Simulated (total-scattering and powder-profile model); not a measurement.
# Cr₂NiSe₄: the same powder, randomly packed and textured

Cr₂NiSe₄ (space group C2/m, No. 12), with a = 12.670 Å, b = 3.607 Å, c = 6.294 Å and β = 117.5° (computed by DFT). The lines were simulated for Cu Kα₁ and Kα₂ radiation, once for crystallites that point in all directions alike and once for a sample with a preferred orientation. Lines that stand closer than their width are drawn as one, and each pattern is scaled to its own strongest.

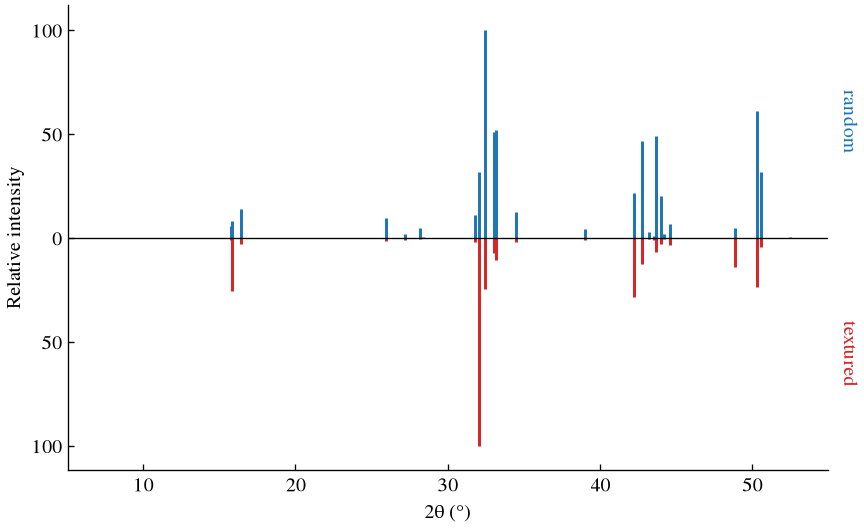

The clearest sign is the peak at 32.4°, (111): 100 % of the strongest in the random powder, 25 % in the textured one. The texture follows the March–Dollase function with parameter 0.5, under 1: crystallites lie mostly with (001) planes parallel to the sample's surface, as plates do, and reflections of planes near to them gain. All lines stay in place. Only the intensities mislead, for instance when they are used to find atomic positions or phase fractions. The structure is taken as given: this run doesn't tell whether it is the form that the compound takes at room conditions.
